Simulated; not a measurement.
**Molecular dynamics of C$_{2}$H$_{6}$AlClO (part 1 of 2)**

System: C$_{2}$H$_{6}$AlClO.
Method: RKS BLYP/def2-SVP.

The geometry comes from this level: PBE0-D4/def2-TZVP. Figures and captions count atoms from 1; the log counts them from 0 in places.

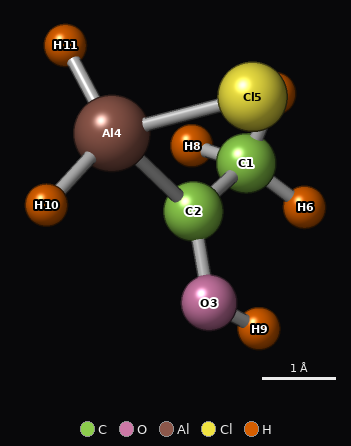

The input geometry (ball-and-stick view, seen at a tilt; atoms are numbered from 1 in the order of the input). Sticks mark near contacts. Bond lengths as drawn: Al–C 2.08 Å, Al–Cl 2.19 Å, Al–H 1.59 to 1.60 Å, C–C 1.47 Å, C–H 1.09 to 1.10 Å, C–O 1.29 Å and H–O 0.98 Å.

Input
```yaml
crystal:
  periodic: [false, false, false]
  atoms:
    - {symbol: C, position_ang: [-0.676685, 1.069001, -0.537312]}
    - {symbol: C, position_ang: [0.081516, -0.189097, -0.454451]}
    - {symbol: O, position_ang: [0.742160, -0.542000, -1.498716]}
    - {symbol: Al, position_ang: [0.304460, -1.228711, 1.329828]}
    - {symbol: Cl, position_ang: [1.795812, 0.295984, 1.818554]}
    - {symbol: H, position_ang: [-0.447974, 1.680322, -1.418622]}
    - {symbol: H, position_ang: [-0.523931, 1.643173, 0.378606]}
    - {symbol: H, position_ang: [-1.739105, 0.793867, -0.546093]}
    - {symbol: H, position_ang: [0.704664, 0.120049, -2.215165]}
    - {symbol: H, position_ang: [0.898260, -2.675853, 1.056923]}
    - {symbol: H, position_ang: [-1.073775, -1.023738, 2.106948]}
basis:
  gaussian: {orbitals: def2-SVP}
hamiltonian: {xc: {name: BLYP}}
md: {timestep: 1 fs, n_steps: 50, ensemble: nve, temperature: 700, initial_velocities: maxwell_boltzmann, seed: 498}
```

Machine: 4 threads of Arm Neoverse V1, 23 GiB of memory available, shared host.

Command:
```bash
dft run in.yaml --threads 4 --pin off --events-out ev --progress --plain --max-ram 10444MiB
```

Output
```
Functional definition: BLYP
  name "BLYP"
  cite "Becke, Phys. Rev. A 38, 3098 (1988) doi:10.1103/PhysRevA.38.3098"
  cite "Lee, Yang & Parr, Phys. Rev. B 37, 785 (1988) doi:10.1103/PhysRevB.37.785"
  parameter beta = 0.0042
  parameter a = 0.04918
  parameter b = 0.132
  parameter c = 0.2533
  parameter d = 0.349
  exchange = b88_x(beta = beta)
  correlation = lyp_c(a = a, b = b, c = c, d = d)
1195 factors; their error is unknown
mean field evaluation 1: about -23320.3948 eV, gradient 5.5e1 eV
mean field evaluation 2: about -23314.7818 eV, gradient 7.4e1 eV
mean field evaluation 4: about -23327.6283 eV, gradient 6.6e0 eV
mean field evaluation 8: about -23327.7276 eV, gradient 1.6e-1 eV
mean field evaluation 16: about -23327.6655 eV, gradient 1.9e-4 eV
mean field -23327.66548911 eV, -857.2758946654 hartree, gradient 6.7e-5 eV, S^2 0.000000; 0 other end points of the search recorded, 0 dependent functions left out
the calculation of the forces begins
reference -23327.66585419 eV, -857.2759080817 hartree; 28, 28 occupied and 80, 80 virtual orbitals, 1195 factors
md step     0: t =     0.00 fs  T =   700.0 K  F+E_penalty+E_count = -23327.66548911 eV  E_kin = 0.814338 eV  conserved = -23326.85115112 eV  (28 SCF iters)
these checks for a lower state are left out or cut short: starts, cluster_reference, orbital_swaps, neighbouring_geometries, increment
1195 factors; their error is unknown
mean field -23327.61866711 eV, -857.2741739884 hartree, gradient 2.2e-5 eV, S^2 0.000000; 0 other end points of the search recorded, 0 dependent functions left out
the calculation of the forces begins
reference -23327.61903237 eV, -857.2741874116 hartree; 28, 28 occupied and 80, 80 virtual orbitals, 1195 factors
md step     1: t =     1.00 fs  T =   661.5 K  F+E_penalty+E_count = -23327.61866711 eV  E_kin = 0.769526 eV  conserved = -23326.84914065 eV  (31 SCF iters)
[... from here on the SCF iterations and repeated set-up lines of each step are left out, up to the last step ...]
md step     2: t =     2.00 fs  T =   553.5 K  F+E_penalty+E_count = -23327.48706171 eV  E_kin = 0.643960 eV  conserved = -23326.84310130 eV  (31 SCF iters)
md step     3: t =     3.00 fs  T =   446.1 K  F+E_penalty+E_count = -23327.35832742 eV  E_kin = 0.519001 eV  conserved = -23326.83932659 eV  (31 SCF iters)
md step     4: t =     4.00 fs  T =   388.9 K  F+E_penalty+E_count = -23327.29164121 eV  E_kin = 0.452406 eV  conserved = -23326.83923472 eV  (31 SCF iters)
md step     5: t =     5.00 fs  T =   383.9 K  F+E_penalty+E_count = -23327.28881876 eV  E_kin = 0.446655 eV  conserved = -23326.84216425 eV  (31 SCF iters)
md step     6: t =     6.00 fs  T =   394.6 K  F+E_penalty+E_count = -23327.30494444 eV  E_kin = 0.459018 eV  conserved = -23326.84592639 eV  (31 SCF iters)
md step     7: t =     7.00 fs  T =   379.5 K  F+E_penalty+E_count = -23327.28731332 eV  E_kin = 0.441532 eV  conserved = -23326.84578112 eV  (31 SCF iters)
md step     8: t =     8.00 fs  T =   344.7 K  F+E_penalty+E_count = -23327.24234217 eV  E_kin = 0.400947 eV  conserved = -23326.84139546 eV  (31 SCF iters)
md step     9: t =     9.00 fs  T =   333.5 K  F+E_penalty+E_count = -23327.22949673 eV  E_kin = 0.387948 eV  conserved = -23326.84154829 eV  (32 SCF iters)
md step    10: t =    10.00 fs  T =   343.8 K  F+E_penalty+E_count = -23327.24596962 eV  E_kin = 0.399944 eV  conserved = -23326.84602547 eV  (31 SCF iters)
md step    11: t =    11.00 fs  T =   329.3 K  F+E_penalty+E_count = -23327.22948495 eV  E_kin = 0.383133 eV  conserved = -23326.84635151 eV  (31 SCF iters)
md step    12: t =    12.00 fs  T =   284.6 K  F+E_penalty+E_count = -23327.17317807 eV  E_kin = 0.331040 eV  conserved = -23326.84213808 eV  (32 SCF iters)
md step    13: t =    13.00 fs  T =   254.8 K  F+E_penalty+E_count = -23327.13591055 eV  E_kin = 0.296420 eV  conserved = -23326.83949101 eV  (32 SCF iters)
md step    14: t =    14.00 fs  T =   271.2 K  F+E_penalty+E_count = -23327.15670344 eV  E_kin = 0.315453 eV  conserved = -23326.84125011 eV  (33 SCF iters)
md step    15: t =    15.00 fs  T =   315.0 K  F+E_penalty+E_count = -23327.21104218 eV  E_kin = 0.366418 eV  conserved = -23326.84462428 eV  (33 SCF iters)
md step    16: t =    16.00 fs  T =   344.7 K  F+E_penalty+E_count = -23327.24762072 eV  E_kin = 0.401049 eV  conserved = -23326.84657190 eV  (32 SCF iters)
md step    17: t =    17.00 fs  T =   338.2 K  F+E_penalty+E_count = -23327.23847536 eV  E_kin = 0.393491 eV  conserved = -23326.84498455 eV  (30 SCF iters)
md step    18: t =    18.00 fs  T =   314.1 K  F+E_penalty+E_count = -23327.20794454 eV  E_kin = 0.365463 eV  conserved = -23326.84248175 eV  (32 SCF iters)
md step    19: t =    19.00 fs  T =   299.2 K  F+E_penalty+E_count = -23327.19162720 eV  E_kin = 0.348102 eV  conserved = -23326.84352555 eV  (32 SCF iters)
md step    20: t =    20.00 fs  T =   288.3 K  F+E_penalty+E_count = -23327.17964819 eV  E_kin = 0.335418 eV  conserved = -23326.84422998 eV  (31 SCF iters)
md step    21: t =    21.00 fs  T =   273.4 K  F+E_penalty+E_count = -23327.16121131 eV  E_kin = 0.318099 eV  conserved = -23326.84311239 eV  (31 SCF iters)
md step    22: t =    22.00 fs  T =   265.0 K  F+E_penalty+E_count = -23327.15035969 eV  E_kin = 0.308250 eV  conserved = -23326.84210964 eV  (31 SCF iters)
md step    23: t =    23.00 fs  T =   278.0 K  F+E_penalty+E_count = -23327.16450253 eV  E_kin = 0.323389 eV  conserved = -23326.84111344 eV  (31 SCF iters)
md step    24: t =    24.00 fs  T =   323.2 K  F+E_penalty+E_count = -23327.21794733 eV  E_kin = 0.375955 eV  conserved = -23326.84199220 eV  (32 SCF iters)
md step    25: t =    25.00 fs  T =   385.8 K  F+E_penalty+E_count = -23327.29458928 eV  E_kin = 0.448792 eV  conserved = -23326.84579728 eV  (32 SCF iters)
md step    26: t =    26.00 fs  T =   421.5 K  F+E_penalty+E_count = -23327.33843711 eV  E_kin = 0.490361 eV  conserved = -23326.84807625 eV  (31 SCF iters)
md step    27: t =    27.00 fs  T =   405.2 K  F+E_penalty+E_count = -23327.31670944 eV  E_kin = 0.471409 eV  conserved = -23326.84530086 eV  (31 SCF iters)
md step    28: t =    28.00 fs  T =   367.6 K  F+E_penalty+E_count = -23327.26882676 eV  E_kin = 0.427697 eV  conserved = -23326.84112943 eV  (32 SCF iters)
md step    29: t =    29.00 fs  T =   354.1 K  F+E_penalty+E_count = -23327.25328709 eV  E_kin = 0.411940 eV  conserved = -23326.84134742 eV  (32 SCF iters)
md step    30: t =    30.00 fs  T =   368.4 K  F+E_penalty+E_count = -23327.27129101 eV  E_kin = 0.428544 eV  conserved = -23326.84274704 eV  (31 SCF iters)
md step    31: t =    31.00 fs  T =   396.6 K  F+E_penalty+E_count = -23327.30370176 eV  E_kin = 0.461414 eV  conserved = -23326.84228753 eV  (31 SCF iters)
md step    32: t =    32.00 fs  T =   438.7 K  F+E_penalty+E_count = -23327.35309604 eV  E_kin = 0.510377 eV  conserved = -23326.84271927 eV  (31 SCF iters)
md step    33: t =    33.00 fs  T =   489.1 K  F+E_penalty+E_count = -23327.41324154 eV  E_kin = 0.569032 eV  conserved = -23326.84420936 eV  (31 SCF iters)
md step    34: t =    34.00 fs  T =   534.8 K  F+E_penalty+E_count = -23327.46626067 eV  E_kin = 0.622134 eV  conserved = -23326.84412622 eV  (31 SCF iters)
md step    35: t =    35.00 fs  T =   573.7 K  F+E_penalty+E_count = -23327.51211577 eV  E_kin = 0.667421 eV  conserved = -23326.84469512 eV  (31 SCF iters)
md step    36: t =    36.00 fs  T =   593.4 K  F+E_penalty+E_count = -23327.53863407 eV  E_kin = 0.690275 eV  conserved = -23326.84835903 eV  (31 SCF iters)
md step    37: t =    37.00 fs  T =   558.8 K  F+E_penalty+E_count = -23327.49829438 eV  E_kin = 0.650033 eV  conserved = -23326.84826155 eV  (29 SCF iters)
md step    38: t =    38.00 fs  T =   475.4 K  F+E_penalty+E_count = -23327.39600662 eV  E_kin = 0.553000 eV  conserved = -23326.84300643 eV  (31 SCF iters)
md step    39: t =    39.00 fs  T =   395.5 K  F+E_penalty+E_count = -23327.30176011 eV  E_kin = 0.460112 eV  conserved = -23326.84164801 eV  (31 SCF iters)
md step    40: t =    40.00 fs  T =   340.8 K  F+E_penalty+E_count = -23327.23883420 eV  E_kin = 0.396408 eV  conserved = -23326.84242602 eV  (31 SCF iters)
md step    41: t =    41.00 fs  T =   306.4 K  F+E_penalty+E_count = -23327.19778534 eV  E_kin = 0.356482 eV  conserved = -23326.84130314 eV  (32 SCF iters)
md step    42: t =    42.00 fs  T =   301.1 K  F+E_penalty+E_count = -23327.19112658 eV  E_kin = 0.350298 eV  conserved = -23326.84082835 eV  (32 SCF iters)
md step    43: t =    43.00 fs  T =   327.5 K  F+E_penalty+E_count = -23327.22382835 eV  E_kin = 0.380959 eV  conserved = -23326.84286885 eV  (31 SCF iters)
md step    44: t =    44.00 fs  T =   360.5 K  F+E_penalty+E_count = -23327.26528366 eV  E_kin = 0.419383 eV  conserved = -23326.84590107 eV  (32 SCF iters)
md step    45: t =    45.00 fs  T =   365.4 K  F+E_penalty+E_count = -23327.27164221 eV  E_kin = 0.425097 eV  conserved = -23326.84654519 eV  (32 SCF iters)
md step    46: t =    46.00 fs  T =   335.6 K  F+E_penalty+E_count = -23327.23444196 eV  E_kin = 0.390453 eV  conserved = -23326.84398919 eV  (32 SCF iters)
md step    47: t =    47.00 fs  T =   302.7 K  F+E_penalty+E_count = -23327.19313519 eV  E_kin = 0.352178 eV  conserved = -23326.84095698 eV  (32 SCF iters)
md step    48: t =    48.00 fs  T =   301.5 K  F+E_penalty+E_count = -23327.19258414 eV  E_kin = 0.350769 eV  conserved = -23326.84181559 eV  (31 SCF iters)
md step    49: t =    49.00 fs  T =   321.5 K  F+E_penalty+E_count = -23327.21957667 eV  E_kin = 0.374026 eV  conserved = -23326.84555079 eV  (31 SCF iters)
these checks for a lower state are left out or cut short: starts, cluster_reference, orbital_swaps, neighbouring_geometries, increment
1195 factors; their error is unknown
mean field -23327.22052733 eV, -857.2595426215 hartree, gradient 2.3e-5 eV, S^2 0.000000; 0 other end points of the search recorded, 0 dependent functions left out
the calculation of the forces begins
reference -23327.22090494 eV, -857.2595564984 hartree; 28, 28 occupied and 80, 80 virtual orbitals, 1195 factors
1195 factors; their error is unknown
mean field evaluation 416: about -23327.2819 eV, gradient 9.5e-1 eV
mean field -23327.22052733 eV, -857.2595426215 hartree, gradient 2.4e-5 eV, S^2 0.000000; 1 other end points of the search recorded, 0 dependent functions left out
the calculation of the forces begins
reference -23327.22090494 eV, -857.2595564984 hartree; 28, 28 occupied and 80, 80 virtual orbitals, 1195 factors
md step    50: t =    50.00 fs  T =   322.3 K  F+E_penalty+E_count = -23327.22052733 eV  E_kin = 0.374987 eV  conserved = -23326.84554081 eV  (30 SCF iters)
```

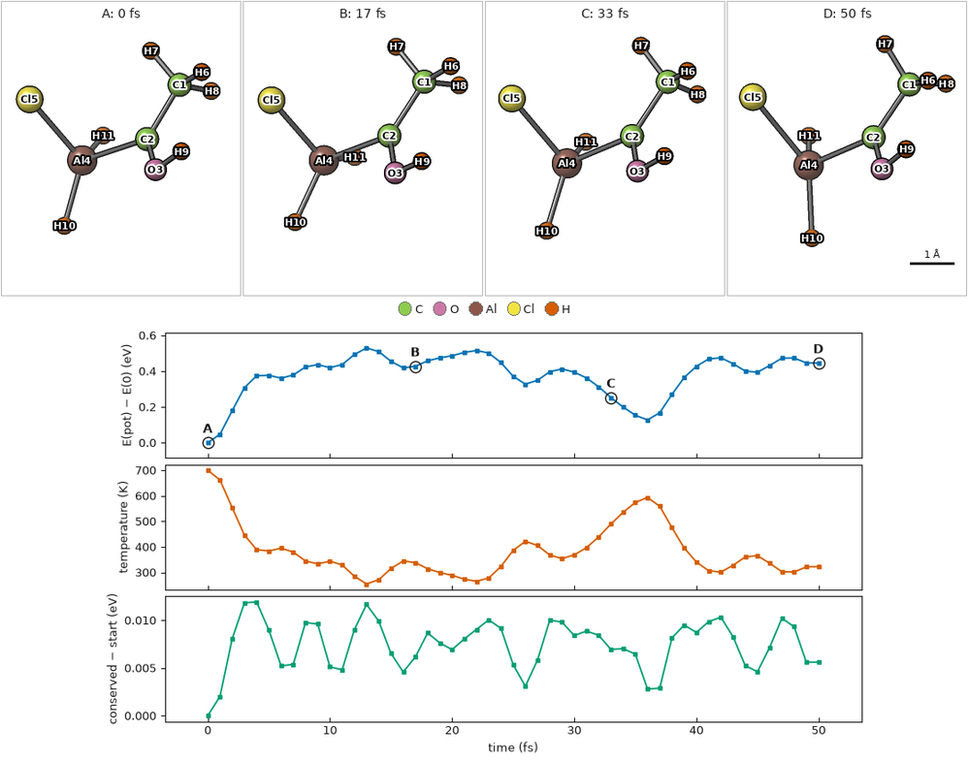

Frames of the molecular dynamics (ball-and-stick, seen at a tilt) above the curves, on which the letters mark them. The trajectory kept here has 51 frames over 50 fs. The temperature starts at 700 K, ranges from 255 to 700 K and averages 398 K over the second half. The potential energy ends 0.445 eV above its first value. The conserved quantity stays within 0.012 eV. After an unweighted best fit of the last frame on the first, the root-mean-square displacement is 0.27 Å, and H11 has moved furthest (0.53 Å).

```
Total energy: -23327.22090494 eV, -857.2595564984 hartree
Atom 0 at    -0.684072     1.113318    -0.655207 Å, force    -0.122262     1.534632    -0.669164 eV/Å
Atom 1 at     0.024147    -0.164674    -0.409890 Å, force    -0.757602     0.359146     0.485654 eV/Å
Atom 2 at     0.679271    -0.551321    -1.445246 Å, force     1.074989    -0.762557    -0.800536 eV/Å
Atom 3 at     0.318174    -1.322026     1.279382 Å, force    -0.352366    -0.169462     0.955762 eV/Å
Atom 4 at     1.834219     0.345396     1.876147 Å, force    -0.302182    -0.738244    -0.539940 eV/Å
Atom 5 at    -0.264761     1.552799    -1.647077 Å, force    -0.734773    -0.165084     0.944398 eV/Å
Atom 6 at    -0.524416     1.881555     0.139753 Å, force     0.091782    -0.358699    -0.024779 eV/Å
Atom 7 at    -1.808875     1.024039    -0.732201 Å, force     0.596063    -0.287120    -0.000903 eV/Å
Atom 8 at     0.697735     0.145489    -2.160183 Å, force    -0.084136    -0.139596    -0.022953 eV/Å
Atom 9 at     0.601337    -2.865954     0.601150 Å, force     0.102600     1.025340     0.568556 eV/Å
Atom 10 at    -0.830909    -1.111226     2.511153 Å, force     0.487887    -0.298357    -0.896096 eV/Å
Dipole moment:    -0.438539     0.645968    -1.251631 e Å
```

Trajectory as extended XYZ (Å, eV, eV/Å), 19 of the 51 frames kept, from step=0 to step=50
```
11
Properties=species:S:1:pos:R:3:forces:R:3 step=0 time_fs=0.0 energy=-23327.66549 temperature=700.0
C    -0.6767    1.0690   -0.5373   -0.0625   0.0513   0.0351
C     0.0815   -0.1891   -0.4545   -0.2503  -0.1275   0.8291
O     0.7422   -0.5420   -1.4987    0.6589  -0.9455  -0.3894
Al    0.3045   -1.2287    1.3298   -0.2344  -0.3088   0.0138
Cl    1.7958    0.2960    1.8186    0.3432   0.3231   0.1378
H    -0.4480    1.6803   -1.4186    0.1127   0.3295  -0.4671
H    -0.5239    1.6432    0.3786    0.0501   0.3255   0.4164
H    -1.7391    0.7939   -0.5461   -0.5460  -0.0709  -0.0029
H     0.7047    0.1200   -2.2152   -0.0054   0.5612  -0.6296
H     0.8983   -2.6759    1.0569    0.0391  -0.1187  -0.0188
H    -1.0738   -1.0237    2.1069   -0.1053  -0.0191   0.0756
11
Properties=species:S:1:pos:R:3:forces:R:3 step=3 time_fs=3.0 energy=-23327.35833 temperature=446.1
C    -0.7036    1.0931   -0.5611   -0.2298  -0.8204   2.2450
C     0.0998   -0.1860   -0.4558   -1.6160   0.8590   1.3409
O     0.7389   -0.5631   -1.4764    1.1759   0.7500  -3.0361
Al    0.3112   -1.2199    1.3287   -0.0488   0.3703  -0.2422
Cl    1.7936    0.2877    1.8164    0.4299   0.5772   0.2918
H    -0.4219    1.7826   -1.3552   -0.0790   0.2013  -0.9453
H    -0.4657    1.6304    0.4133   -0.5132  -0.2630  -0.6219
H    -1.8068    0.7618   -0.5119    1.0477   0.6436  -0.2310
H     0.6977    0.1632   -2.2283    0.1705  -1.2554   0.8961
H     0.9309   -2.5734    1.0977    0.5837  -1.2603  -0.2721
H    -1.0641   -1.1576    1.9976   -0.9209   0.1976   0.5747
```

The run behind this (11 atoms in its input) took 58 s (wall time) on 4 threads of Arm Neoverse V1. The machine was shared, so the time is rough. The program was a development build.
